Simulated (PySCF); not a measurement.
# CH4: core binding energies at several levels of theory

Aim: compute the core binding energies of CH4 (`C`) at several levels, and see how far they spread and what each costs.

Programs: PySCF 2.14.0, with density-fitted response routines of our own. Each step states its level of theory. These are calculated values for one molecule in the gas phase, unless marked as measured. Atoms are numbered from 0 throughout.

**The experiment to reproduce.**

Zheng, Zhang, Jin, Southworth, Cheng, Phys. Chem. Chem. Phys. 2022, 24, 13587 reports, for the gas: C1s binding energy of C0 290.91 eV.

How close the calculation comes is told below.

## Step 1: The starting structure

5 atoms, charge 0, multiplicity 1; geometry from: GFN2-xTB. The atoms were then displaced at random by about 0.01 Å, so the start is not that level's minimum.

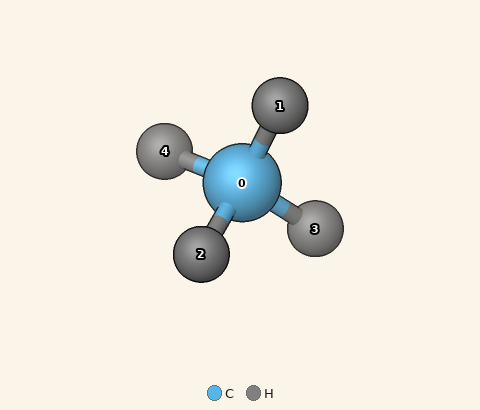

The starting geometry (carbon blue, hydrogen grey), atoms numbered.

## Step 2: Relaxing the molecule at PBE0-D3(BJ)/def2-SVP

The job: settings as JSON, then the geometry in Å.

```
{"job": {"xc": "PBE0", "basis": "def2-SVP", "d3": "d3bj", "grid": 1, "shake": 0.01, "kind": "geom"}, "charge": 0, "multiplicity": 1}
C      0.022110    -0.024980     0.000730
H      0.899700    -0.599310    -0.019020
H      0.180510     0.966050    -0.453530
H     -0.295650     0.133670     1.015120
H     -0.773100    -0.509410    -0.581190
```

On the command line:

```
> OMP_NUM_THREADS=1 python probes_run.py task.json out
```

The driver reads the jobs from task.json and runs them one after another.

The log of the run:

```text
step   0  E = -40.42716964  max force = 0.031257
step   1  E = -40.42940797  max force = 0.007429
step   2  E = -40.42949462  max force = 0.001508
step   3  E = -40.42949780  max force = 0.000097
optimisation converged
```

Wall time 2 s (1 thread of Arm Neoverse N1, shared host); peak memory 0.25 GiB.

The steps of the relaxation:

| step | energy from step 0 (eV) | largest force component (eV/Å) |
| --- | --- | --- |
| 0 | 0.0000 | 1.6073 |
| 1 | -0.0609 | 0.3820 |
| 2 | -0.0633 | 0.0775 |
| 3 | -0.0634 | 0.0050 |

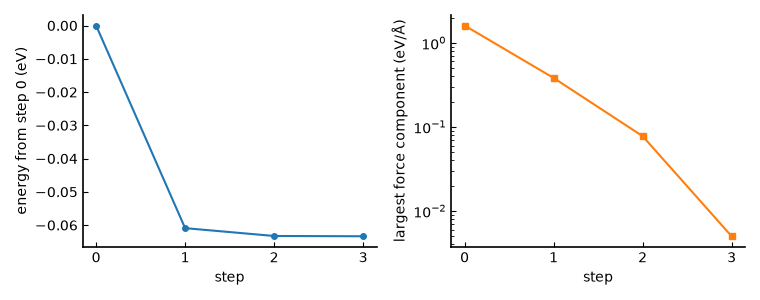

Energy and force, step by step.

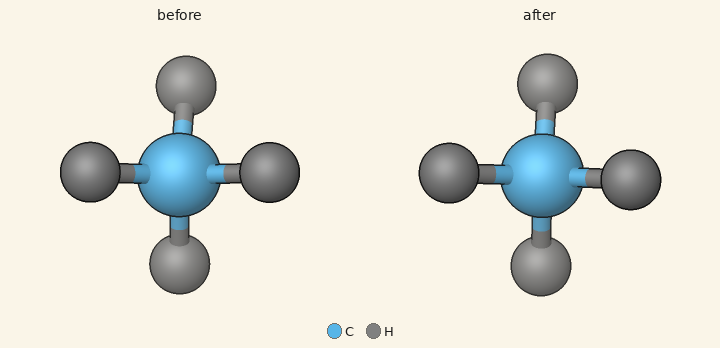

The geometry before (left) and after (right).

Distances of close pairs at the start and the end, largest changes first:

| bond | before (Å) | after (Å) | change (Å) |
| --- | --- | --- | --- |
| C0–H1 | 1.049 | 1.098 | +0.049 |
| C0–H3 | 1.075 | 1.098 | +0.023 |
| C0–H2 | 1.102 | 1.098 | -0.004 |
| C0–H4 | 1.098 | 1.098 | +0.000 |

The final coordinates are the input of the step that follows.

| at the end point | value |
| --- | --- |
| point group (found at 0.08 Å tolerance) | Td |
| rotational constants (GHz, main isotopes) | 156.0, 156.0, 155.9 |
| dipole moment (D) | 0.00 |

## Step 3: Core-electron binding energies: SCAN, X2C

The job: settings as JSON, then the geometry in Å.

```
{"job": {"kind": "xps"}, "charge": 0, "multiplicity": 1}
C     -0.003405    -0.006847    -0.010252
H      0.915744    -0.607265    -0.026679
H      0.181294     0.957696    -0.501561
H     -0.309353     0.164786     1.030231
H     -0.800033    -0.542922    -0.542946
```

Level: delta-SCF UKS SCAN, pcX-2 on the ionised atom, pcseg-1 elsewhere, spin-free X2C.

The log of the run:

```text
ground state, core basis on atom 0 (C), 65 functions
  cycle   1  E = -40.48245446  |g| = 3.54e-01
  cycle   2  E = -40.46178476  |g| = 4.54e-01
  cycle   3  E = -40.51471816  |g| = 1.12e-02
  cycle   4  E = -40.51473346  |g| = 9.61e-04
  cycle   5  E = -40.51473325  |g| = 2.18e-04
  E(ground) = -40.51408109 Eh
hole in C 1s of atom 0
  cycle   1  E = -29.28874625  |g| = 1.49e+00
  cycle   2  E = -28.95886720  |g| = 1.57e+00
  cycle   3  E = -29.80515781  |g| = 2.49e-01
  cycle   4  E = -29.82626342  |g| = 2.67e-02
  cycle   5  E = -29.82637299  |g| = 3.63e-03
  cycle   6  E = -29.82638830  |g| = 1.24e-03
  cycle   7  E = -29.82639066  |g| = 4.88e-04
  E(ion) = -29.82505995 Eh   <S^2> = 0.7663   hole on atom = 1.000   binding energy = 290.863 eV
```

It took 1.6 s on 1 thread of Arm Neoverse N1, shared host; peak memory 0.25 GiB.

The holes in one table. −ε is the ground-state orbital energy:

| hole | stands for | environment | ΔSCF (eV) | −ε (eV) | ⟨S²⟩ | measured (eV) |
| --- | --- | --- | --- | --- | --- | --- |
| C1s on C0 | C0 | methane carbon | 290.86 | 273.1 | 0.766 | 290.91 |

Measured: gas; Zheng, Zhang, Jin, Southworth, Cheng, Phys. Chem. Chem. Phys. 2022, 24, 13587.

## Step 4: Core-electron binding energies: r2SCAN, X2C

The job, as its differences from that of step 3:

```diff
@@ -1,2 +1,2 @@
-{"job": {"kind": "xps"}, "charge": 0, "multiplicity": 1}
+{"job": {"kind": "xps", "xc": "r2SCAN"}, "charge": 0, "multiplicity": 1}
 C     -0.003405    -0.006847    -0.010252
```

Method: delta-SCF UKS r2SCAN, pcX-2 on the ionised atom, pcseg-1 elsewhere, spin-free X2C.

The log of the run:

```text
ground state, core basis on atom 0 (C), 65 functions
  cycle   1  E = -40.47889783  |g| = 3.38e-01
  cycle   2  E = -40.45940597  |g| = 4.34e-01
  cycle   3  E = -40.50861056  |g| = 3.98e-03
  cycle   4  E = -40.50861305  |g| = 7.84e-04
  cycle   5  E = -40.50861297  |g| = 5.12e-05
  E(ground) = -40.50861268 Eh
hole in C 1s of atom 0
  cycle   1  E = -29.29102121  |g| = 1.49e+00
  cycle   2  E = -28.95514571  |g| = 1.56e+00
  cycle   3  E = -29.80041848  |g| = 2.34e-01
  cycle   4  E = -29.82098341  |g| = 1.63e-02
  cycle   5  E = -29.82112506  |g| = 6.06e-03
  cycle   6  E = -29.82114761  |g| = 1.18e-03
  cycle   7  E = -29.82114925  |g| = 1.02e-04
  E(ion) = -29.82120218 Eh   <S^2> = 0.7641   hole on atom = 1.000   binding energy = 290.819 eV
```

It took 1.6 s on 1 thread of Arm Neoverse N1, shared host; peak memory 0.25 GiB.

The holes in one table. −ε is the ground-state orbital energy:

| hole | stands for | environment | ΔSCF (eV) | −ε (eV) | ⟨S²⟩ | measured (eV) |
| --- | --- | --- | --- | --- | --- | --- |
| C1s on C0 | C0 | methane carbon | 290.82 | 272.7 | 0.764 | 290.91 |

Measured: gas; Zheng, Zhang, Jin, Southworth, Cheng, Phys. Chem. Chem. Phys. 2022, 24, 13587.

## Step 5: Core-electron binding energies: B3LYP, X2C

The job, as its differences from that of step 4:

```diff
@@ -1,2 +1,2 @@
-{"job": {"kind": "xps", "xc": "r2SCAN"}, "charge": 0, "multiplicity": 1}
+{"job": {"kind": "xps", "xc": "B3LYP"}, "charge": 0, "multiplicity": 1}
 C     -0.003405    -0.006847    -0.010252
```

Method: delta-SCF UKS B3LYP, pcX-2 on the ionised atom, pcseg-1 elsewhere, spin-free X2C.

The log of the run:

```text
ground state, core basis on atom 0 (C), 65 functions
  cycle   1  E = -40.52227085  |g| = 3.05e-01
  cycle   2  E = -40.51203765  |g| = 3.65e-01
  cycle   3  E = -40.54626696  |g| = 2.82e-03
  cycle   4  E = -40.54626761  |g| = 2.62e-04
  E(ground) = -40.54626497 Eh
hole in C 1s of atom 0
  cycle   1  E = -29.32060248  |g| = 1.50e+00
  cycle   2  E = -29.05029807  |g| = 1.53e+00
  cycle   3  E = -29.83372439  |g| = 2.13e-01
  cycle   4  E = -29.85083299  |g| = 1.63e-02
  cycle   5  E = -29.85097061  |g| = 3.27e-03
  cycle   6  E = -29.85098171  |g| = 9.28e-04
  cycle   7  E = -29.85098298  |g| = 5.89e-05
  E(ion) = -29.85098579 Eh   <S^2> = 0.7594   hole on atom = 1.000   binding energy = 291.033 eV
```

It took 1.3 s on 1 thread of Arm Neoverse N1, shared host; peak memory 0.25 GiB.

Binding energies by hole, beside the orbital energy of the ground state; the difference holds orbital relaxation and, for a density functional, its self-interaction error:

| hole | stands for | environment | ΔSCF (eV) | −ε (eV) | ⟨S²⟩ | measured (eV) |
| --- | --- | --- | --- | --- | --- | --- |
| C1s on C0 | C0 | methane carbon | 291.03 | 276.5 | 0.759 | 290.91 |

Measured: gas; Zheng, Zhang, Jin, Southworth, Cheng, Phys. Chem. Chem. Phys. 2022, 24, 13587.

## Step 6: X-ray photoelectron lines: PBE0, X2C

The job, as its differences from that of step 5:

```diff
@@ -1,2 +1,2 @@
-{"job": {"kind": "xps", "xc": "B3LYP"}, "charge": 0, "multiplicity": 1}
+{"job": {"kind": "xps", "xc": "PBE0"}, "charge": 0, "multiplicity": 1}
 C     -0.003405    -0.006847    -0.010252
```

Method: delta-SCF UKS PBE0, pcX-2 on the ionised atom, pcseg-1 elsewhere, spin-free X2C.

The log of the run:

```text
ground state, core basis on atom 0 (C), 65 functions
  cycle   1  E = -40.46507386  |g| = 2.67e-01
  cycle   2  E = -40.46182158  |g| = 2.92e-01
  cycle   3  E = -40.48346971  |g| = 2.47e-03
  cycle   4  E = -40.48347022  |g| = 1.78e-04
  E(ground) = -40.48346923 Eh
hole in C 1s of atom 0
  cycle   1  E = -29.28175724  |g| = 1.50e+00
  cycle   2  E = -29.12140939  |g| = 1.42e+00
  cycle   3  E = -29.79612643  |g| = 2.00e-01
  cycle   4  E = -29.81142186  |g| = 1.45e-02
  cycle   5  E = -29.81153958  |g| = 3.19e-03
  cycle   6  E = -29.81155317  |g| = 1.00e-03
  cycle   7  E = -29.81155485  |g| = 5.08e-05
  E(ion) = -29.81155908 Eh   <S^2> = 0.7622   hole on atom = 1.000   binding energy = 290.397 eV
```

Run time: 1.2 s. Hardware: 1 thread of Arm Neoverse N1, shared host; peak memory 0.25 GiB.

Binding energies by hole, beside the orbital energy of the ground state; the difference holds orbital relaxation and, for a density functional, its self-interaction error:

| hole | stands for | environment | ΔSCF (eV) | −ε (eV) | ⟨S²⟩ | measured (eV) |
| --- | --- | --- | --- | --- | --- | --- |
| C1s on C0 | C0 | methane carbon | 290.40 | 277.8 | 0.762 | 290.91 |

Measured: gas; Zheng, Zhang, Jin, Southworth, Cheng, Phys. Chem. Chem. Phys. 2022, 24, 13587.

## Step 7: Core holes by ΔSCF: PBE, X2C

The job, as its differences from that of step 6:

```diff
@@ -1,2 +1,2 @@
-{"job": {"kind": "xps", "xc": "PBE0"}, "charge": 0, "multiplicity": 1}
+{"job": {"kind": "xps", "xc": "PBE"}, "charge": 0, "multiplicity": 1}
 C     -0.003405    -0.006847    -0.010252
```

Level: delta-SCF UKS PBE, pcX-2 on the ionised atom, pcseg-1 elsewhere, spin-free X2C.

The log of the run:

```text
ground state, core basis on atom 0 (C), 65 functions
  cycle   1  E = -40.43123100  |g| = 3.95e-01
  cycle   2  E = -40.37882307  |g| = 5.87e-01
  cycle   3  E = -40.47248680  |g| = 7.65e-03
  cycle   4  E = -40.47249713  |g| = 4.73e-04
  E(ground) = -40.47249422 Eh
hole in C 1s of atom 0
  cycle   1  E = -29.28244679  |g| = 1.51e+00
  cycle   2  E = -28.71964037  |g| = 1.77e+00
  cycle   3  E = -29.78502474  |g| = 2.68e-01
  cycle   4  E = -29.81248864  |g| = 2.98e-02
  cycle   5  E = -29.81289570  |g| = 5.21e-03
  cycle   6  E = -29.81290810  |g| = 5.07e-04
  cycle   7  E = -29.81290822  |g| = 8.37e-05
  E(ion) = -29.81291257 Eh   <S^2> = 0.7599   hole on atom = 1.000   binding energy = 290.062 eV
```

It took 1 s on 1 thread of Arm Neoverse N1, shared host; peak memory 0.25 GiB.

Binding energies by hole, beside the orbital energy of the ground state; the difference holds orbital relaxation and, for a density functional, its self-interaction error:

| hole | stands for | environment | ΔSCF (eV) | −ε (eV) | ⟨S²⟩ | measured (eV) |
| --- | --- | --- | --- | --- | --- | --- |
| C1s on C0 | C0 | methane carbon | 290.06 | 268.6 | 0.760 | 290.91 |

Measured: gas; Zheng, Zhang, Jin, Southworth, Cheng, Phys. Chem. Chem. Phys. 2022, 24, 13587.

## Step 8: Core holes by ΔSCF: TPSS, X2C

The job, as its differences from that of step 7:

```diff
@@ -1,2 +1,2 @@
-{"job": {"kind": "xps", "xc": "PBE"}, "charge": 0, "multiplicity": 1}
+{"job": {"kind": "xps", "xc": "TPSS"}, "charge": 0, "multiplicity": 1}
 C     -0.003405    -0.006847    -0.010252
```

Level: delta-SCF UKS TPSS, pcX-2 on the ionised atom, pcseg-1 elsewhere, spin-free X2C.

The log of the run:

```text
ground state, core basis on atom 0 (C), 65 functions
  cycle   1  E = -40.51548721  |g| = 3.59e-01
  cycle   2  E = -40.48602763  |g| = 4.85e-01
  cycle   3  E = -40.54956227  |g| = 4.74e-03
  cycle   4  E = -40.54956558  |g| = 6.57e-04
  cycle   5  E = -40.54956515  |g| = 4.18e-05
  E(ground) = -40.54956790 Eh
hole in C 1s of atom 0
  cycle   1  E = -29.32260437  |g| = 1.51e+00
  cycle   2  E = -28.87126562  |g| = 1.70e+00
  cycle   3  E = -29.83540031  |g| = 2.43e-01
  cycle   4  E = -29.85801342  |g| = 2.39e-02
  cycle   5  E = -29.85829088  |g| = 5.46e-03
  cycle   6  E = -29.85831029  |g| = 1.14e-03
  cycle   7  E = -29.85831164  |g| = 1.51e-04
  E(ion) = -29.85829944 Eh   <S^2> = 0.7615   hole on atom = 1.000   binding energy = 290.924 eV
```

It took 1.7 s on 1 thread of Arm Neoverse N1, shared host; peak memory 0.26 GiB.

Binding energies by hole, beside the orbital energy of the ground state; the difference holds orbital relaxation and, for a density functional, its self-interaction error:

| hole | stands for | environment | ΔSCF (eV) | −ε (eV) | ⟨S²⟩ | measured (eV) |
| --- | --- | --- | --- | --- | --- | --- |
| C1s on C0 | C0 | methane carbon | 290.92 | 271.5 | 0.762 | 290.91 |

Measured: gas; Zheng, Zhang, Jin, Southworth, Cheng, Phys. Chem. Chem. Phys. 2022, 24, 13587.

[end of part 1 of 2]
